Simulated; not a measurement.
System: BiSbSe, space group P-6m2 (No. 187) (cell built by us, not taken from a database).

Structure:
```
CELL_PARAMETERS angstrom
4.81662 0.00000 0.00000
-2.40831 4.17131 0.00000
0.00000 0.00000 4.70240
ATOMIC_POSITIONS crystal
Sb 0.66667 0.33333 0.50000
Bi 0.00000 0.00000 0.00000
Se 0.33333 0.66667 0.50000
```

Method: all-electron LAPW DFT, no spin polarisation; energies at scaled volumes of the given cell, shape and fractions fixed, counted from the fit's minimum, third-order Birch-Murnaghan fit. Level: PBE.

- k mesh: 7×7×6
- occupations: Fermi–Dirac
- smearing width: 0.05 eV
- potentials: all electron LAPW, scalar relativistic
- program settings: basis error eV/atom 0.001

What does the calculation give for the energy against volume? The volume takes the values 29.60, 30.23, 30.86, 31.49, 32.12, 32.75, 33.38 Å³/atom.

A third-order Birch–Murnaghan fit gives V0 = 30.66 Å³/atom, B0 = 45.5 GPa and B′ = 4.6. The energy is 5.58 meV/atom at volume 29.60 Å³/atom and 29.22 meV/atom at 33.38 Å³/atom; the lowest computed point is at volume 30.86 Å³/atom (0.18 meV/atom), in a single well.

| volume (Å³/atom) | energy (meV/atom) |
| --- | --- |
| 29.60 | 5.58 |
| 30.23 | 0.89 |
| 30.86 | 0.18 |
| 31.49 | 3.02 |
| 32.12 | 9.03 |
| 32.75 | 17.87 |
| 33.38 | 29.22 |

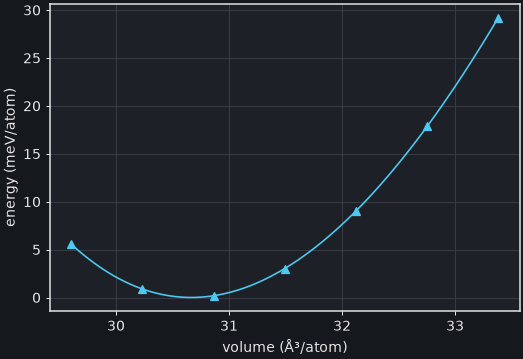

Limits of the calculation: spin-orbit coupling left out, heavy elements; shape and atomic fractions are frozen while scaling, which makes layered, chain and framework solids too stiff.

Timing: the PBE equation of state behind this (3 atoms in its input) took 3.6 min (wall time) on 2 threads of Arm Neoverse V1. The host was shared with other jobs. The program was a development build.
